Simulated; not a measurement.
# The crystal structure of PbF₄

PbF₄, tetragonal, space group I4/mmm (No. 139), a = 4.247 Å and c = 7.602 Å. The picture shows the structure after relaxing cell and atoms with LDA.

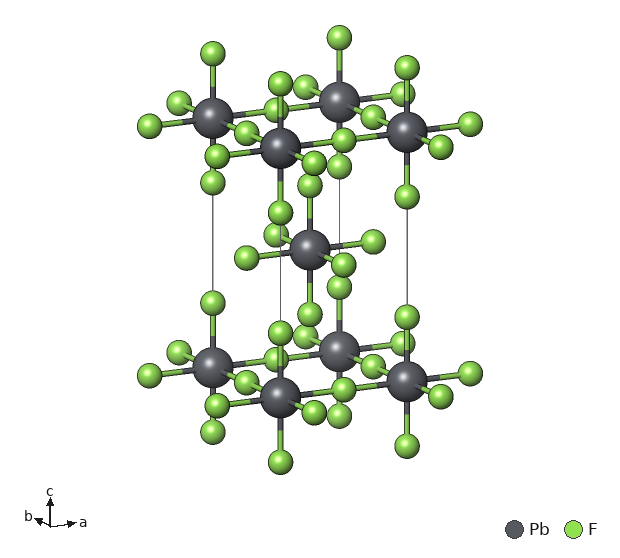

Atoms beyond the cell are drawn where they complete the neighbours of those inside.

Each Pb has six F neighbours, two at 1.97 Å and four at 2.12 Å, at the corners of a distorted octahedron. The PbF₆ octahedra share corners with one another. The bonds drawn link the atoms into layers; none run from one layer to the next.

With 2 formula units in a cell of 137.1 Å³ the density is 6.86 g/cm³.

Run time: 80 s on 2 threads of Arm Neoverse N1, shared host (cell relaxation, LDA, PbF4, 5 atoms, k-mesh 9×9×9, cutoff 420 eV).
